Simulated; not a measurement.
# Counting the atoms in a cell of EuNiGe₃

EuNiGe₃, tetragonal, space group I4mm (No. 107); a = 4.233 Å and c = 9.603 Å. Cell and atoms were relaxed with PBEsol with D3(BJ) dispersion.

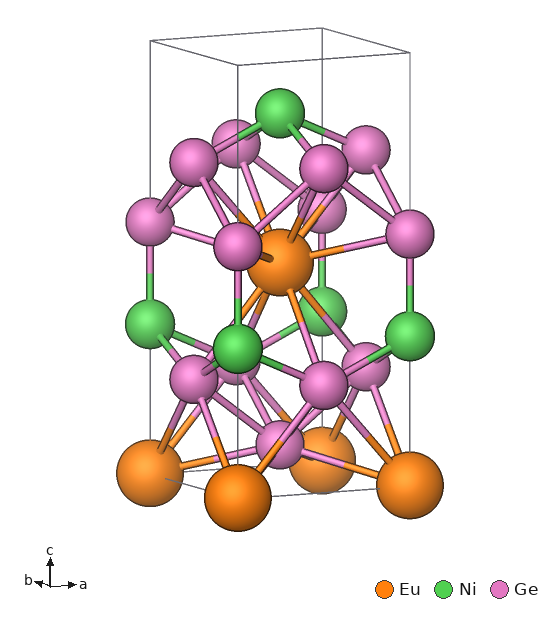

An atom on a face belongs half to this cell, one on an edge a quarter and one at a corner an eighth, since the neighbouring cells share it. That gives:

| element | place | drawn | share of each | atoms |
| --- | --- | --- | --- | --- |
| Eu | on an edge | 4 | 1/4 | 1 |
| Eu | inside | 1 | 1 | 1 |
| Ni | on an edge | 4 | 1/4 | 1 |
| Ni | inside | 1 | 1 | 1 |
| Ge | on an edge | 4 | 1/4 | 1 |
| Ge | on a face | 8 | 1/2 | 4 |
| Ge | inside | 1 | 1 | 1 |

So the cell holds 2 Eu, 2 Ni and 6 Ge, which is two formula units of EuNiGe₃.

Its volume is 172.08 Å³ and the atoms in it weigh 857.09 u, so the density is 857.09 × 1.6605 / 172.08 = 8.27 g/cm³.

Cost of the run (cell relaxation, PBEsol+D3(BJ), spin-polarised, EuNiGe3, 5 atoms, k-mesh 10×10×10, cutoff 420 eV): 2.3 min of wall time on 8 threads of Intel Xeon at 2.70GHz, shared host.
